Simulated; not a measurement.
PtPb: single-point calculation

PtPb (4 atoms in the cell), computed with DFT, r2SCAN, plane waves, PAW, no spin polarisation.

The structure derives from an entry of the Crystallography Open Database.

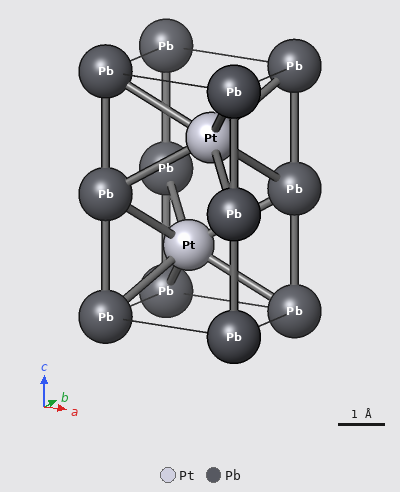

*The structure as given in the input (ball-and-stick view of the cell of the calculation, seen slightly off an axis). An atom can appear more than once, as a periodic image.*

### Results in brief

| quantity | value |
| --- | --- |
| outcome | converged |
| space group (tolerance 0.01 Å) | P6₃/mmc (194) |
| electrons treated | 64 |
| free energy | −48913.6225 eV |
| Fermi energy | 15.806 eV |
| pressure | 12.29 GPa |
| largest force (length of the vector) | under 0.001 eV/Å |
| hardware | 4 threads of Arm Neoverse V1, 112 GiB of memory available, shared host |
| wall time | 7.4 s (CPU time 28 s) |
| peak memory | 0.65 GiB |

### Notes

Settings chosen away from the usual ones: scf.initial_density.chi_scale = 0.1. Spin–orbit coupling is left out, which matters for Pb and Pt.

### Input file
```yaml
crystal:
  lattice:
    - [4.250001330698, 2.886753697352e-11, 0.0]
    - [-2.125000665374, 3.680609118488, 0.0]
    - [0.0, 0.0, 5.4560005777]
  atoms:
    - { symbol: Pt, position: [0.3333333333333, 0.6666666666667, 0.25] }
    - { symbol: Pt, position: [0.6666666666667, 0.3333333333333, 0.75] }
    - { symbol: Pb, position: [0.0, 0.0, 0.0] }
    - { symbol: Pb, position: [0.0, 0.0, 0.5] }
basis:
  ecutwfc: 500
  ecutrho_ratio: 4
kpoints:
  mp_grid: { grid: [10, 10, 6] }
hamiltonian:
  xc: r2scan
scf:
  occupations: { method: gaussian, width: 0.05 }
  initial_density: { chi_scale: 0.1 }
output:
  forces: true
  stress: true
```

Command:
```bash
dft run input.yaml --threads 4 --pin off --max-ram 9216MiB --backend cpu --events-out ev --progress --plain --runs-dir out
```

### Log
```
Engine: dft, aarch64-unknown-linux-gnu
Pseudopotentials: kind: paw
Pseudopotential: Pt, paw, valence charge 18, recommended cutoff 500 eV (meta_gga), Pt.paw
Pseudopotential: Pb, paw, valence charge 14, recommended cutoff 500 eV (meta_gga), Pb.paw
Functional definition: r2SCAN
  parameter k0 = 0.174
  parameter k1 = 0.065
  parameter a1 = 4.9479
  exchange = r2scan_x(k0 = k0, k1 = k1, a1 = a1)
  correlation = r2scan_c
Crystal: 4 atoms, lattice volume = 85.346 Å³
Basis set: ecut = 500 eV, 2197 PW (Γ), exchange–correlation on 128×128×160 points (64 copies of the dense FFT grid, shifted against one another)
Bands: 37, of which v1, the nominal top of the filled ones, is band 32 counted from 1 (31 counted from 0)
Symmetry: 24 space group operations
Space group: P63/mmc (ITA 194), of the structure as read, at distance tolerance 4.4e-5 Å
k-points: 56 of 600
Non-local potential: Pt, projectors of the file, l = 0: 3, l = 1: 2, l = 2: 2, l = 3: 1
Non-local potential: Pb, projectors of the file, l = 0: 2, l = 1: 2, l = 2: 2, l = 3: 2
PAW form: soft (Blöchl's): semilocal exchange-correlation on the pseudo side does not see the compensation charge
PAW frozen core: Pt, regenerated for the run's functional (the file was generated under x = pbe(κ = 0.804, μ = 0.2195149727645171), c = pbe(β = 0.06672455060314922))
PAW frozen core: Pb, regenerated for the run's functional (the file was generated under x = pbe(κ = 0.804, μ = 0.2195149727645171), c = pbe(β = 0.06672455060314922))
PAW one-centre angular grid: Pt, 590 points (default); XC on 160 Gauss nodes
PAW one-centre angular grid: Pb, 590 points (default); XC on 160 Gauss nodes
Initial density: superposition of atomic densities (chi_scale 0.1, normalization cell, long waves kept (reshape's long-wave potential 0.00 eV rms))
Initial wavefunctions: pseudopotential atomic-orbital guess
Functional: x = r2scan, c = r2scan; τ floored in thin density (d = 2e-4 eV/Å³)
iter 1 solved again at ethr=6.81e-4 eV; its pass at ethr=3.10e-3 eV (dr2=4.36e-1 eV) is discarded
SCF iter   1: F=—  HF=-48913.534486 eV  |F-HF|=—  |Δ(HF+E_count)|=         —  Δρ=2.56e-2  dr2=4.38e-1  dr2_τ=1.84e-2  ethr=6.81e-4  ⟨swp⟩=1.4  Hψ=11098  notcnv=0
preconditioner: auto → Resta (q_TF=auto, 2.601 Å⁻¹)  ε∞=5.6  [insulator: Δε(μ)=0.056 eV  Ē_g=12.944 eV  σ=0.050 eV  W_gap=0.54  n_scr=22 (ndim 8)  ℏωp=27.8 eV  f_vac=0.000  D(μ)=1.51/eV (n_scr^D=8)  ε∞_Penn≈5.6]
SCF iter   2: F=—  HF=-48913.566501 eV  |F-HF|=—  |Δ(HF+E_count)|=   3.20e-2  Δρ=1.64e-2  dr2=1.52e-1  dr2_τ=6.03e-3  ethr=6.81e-4  ⟨swp⟩=3.8  Hψ=3808  notcnv=0
SCF iter   3: F=—  HF=-48913.620315 eV  |F-HF|=—  |Δ(HF+E_count)|=   5.38e-2  Δρ=3.49e-3  dr2=7.39e-3  dr2_τ=8.59e-4  ethr=2.37e-4  ⟨swp⟩=3.1  Hψ=3879  notcnv=0  defer=1
SCF iter   4: F=—  HF=-48913.622397 eV  |F-HF|=—  |Δ(HF+E_count)|=   2.08e-3  Δρ=1.19e-3  dr2=1.42e-3  dr2_τ=4.40e-4  ethr=1.16e-5  ⟨swp⟩=2.2  Hψ=3736  notcnv=0  defer=1
SCF iter   5: F=—  HF=-48913.622367 eV  |F-HF|=—  |Δ(HF+E_count)|=   3.03e-5  Δρ=4.26e-4  dr2=1.44e-4  dr2_τ=8.05e-6  ethr=2.22e-6  ⟨swp⟩=2.1  Hψ=2917  notcnv=0  defer=1
SCF iter   6: F=—  HF=-48913.622485 eV  |F-HF|=—  |Δ(HF+E_count)|=   1.19e-4  Δρ=9.03e-5  dr2=9.01e-6  dr2_τ=2.66e-7  ethr=2.25e-7  ⟨swp⟩=2.1  Hψ=2934  notcnv=0  defer=1
SCF iter   7: F=—  HF=-48913.622488 eV  |F-HF|=—  |Δ(HF+E_count)|=   2.83e-6  Δρ=2.37e-5  dr2=4.76e-7  dr2_τ=2.01e-8  ethr=1.41e-8  ⟨swp⟩=2.2  Hψ=3162  notcnv=0  defer=1
SCF iter   8: F=-48913.622488 eV  HF=-48913.622488 eV  |F-HF|=1.43e-9  |Δ(HF+E_count)|=   4.21e-8  Δρ=5.59e-6  dr2=2.76e-8  dr2_τ=1.50e-9  ethr=1.56e-10  ⟨swp⟩=5.6  Hψ=8233  notcnv=0
SCF 1 converged in 8 iterations: F = -48913.622488 eV  dr2 = 2.76e-8
  greatest PAW one-centre occupation: 1.000 electrons in one spin orbital (limit 2), on the Pt atom at site 1 (counted from 0), in its partial waves of l = 0
```

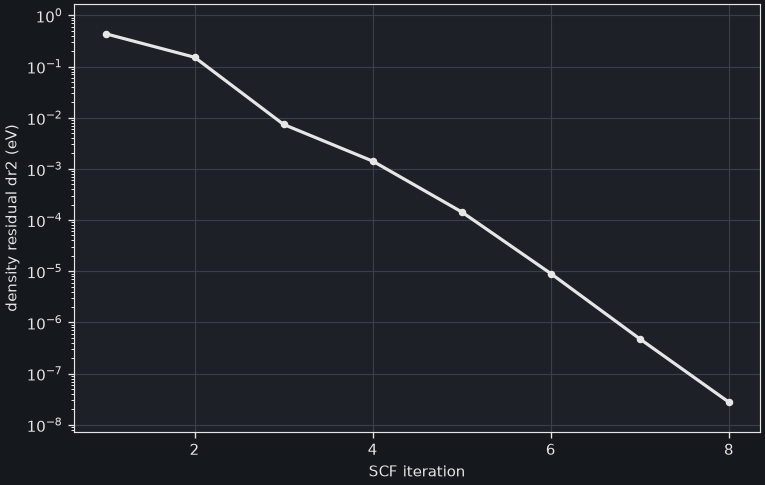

*Convergence of the self-consistent field: density residual dr2 against the SCF iteration.*

The residual falls at every step.

```
SCF converged after 8 iterations
Free energy (F): -48913.622488 eV
Harris-Foulkes:  -48913.622488 eV  (|F-HF|=1.43e-9)
Internal energy: -48913.620485 eV  (E = F + TS)
E sigma→0 (E₀):  -48913.621486 eV
Entropy (-TS):   -0.002004 eV (-0.501 meV/atom)
Fermi energy:    15.805746 eV
--- Per-component energies (eV) ---
  E_band       = -504.572509
  E_kinetic    = 1872.227261
  E_local      = -5888.431009  (includes V_loc(G=0)·N_el)
  E_nonlocal   = 1112.356631
  E_hartree    = 2303.792061
  E_xc         = -916.518349
  E_vxc        = -966.361674  (∫ρ·V_xc dr)
  E_paw        = -39842.294349  (= ΣΔE_a)
  E_vpaw       = -1306.792601  (= ΣTr[D̂ρ^β])
  E_aug_tail   = 0.000335  (compensation charges beyond the density's cutoff)
  E_vtau       = 64.853722  (kinetic-family band-sum trace: ∫τ·v_τ [+ j·A + Jᵃ·Aᵃ] dr)
  E_ewald      = -7556.221081
  E_core_change = 1.468016  (= ΣΔE_core)
  E_smearing   = -0.002004  (= −TS)
  E_closure    = -0.000000  (closes the sum)
  Σ components = -48913.622488   (vs F -48913.622488, Δ=0.00e0)
--- Forces (eV/Å), atoms counted from 1 ---
  atom   1  Pt     0.00000000    -0.00000000     0.00000000
  atom   2  Pt    -0.00000000     0.00000000     0.00000000
  atom   3  Pb     0.00000000    -0.00000000     0.00000000
  atom   4  Pb    -0.00000000    -0.00000000     0.00000000
  max |Σ_I F_I| component: 9.25e-18 eV/Å
--- Stress (GPa, compression-positive) ---
        3.334436       0.000000       0.000000
       -0.000000       3.334436       0.000000
        0.000000       0.000000      30.200744
  P = ⅓ Tr σ = 12.2899 GPa (122.899 kbar)
```
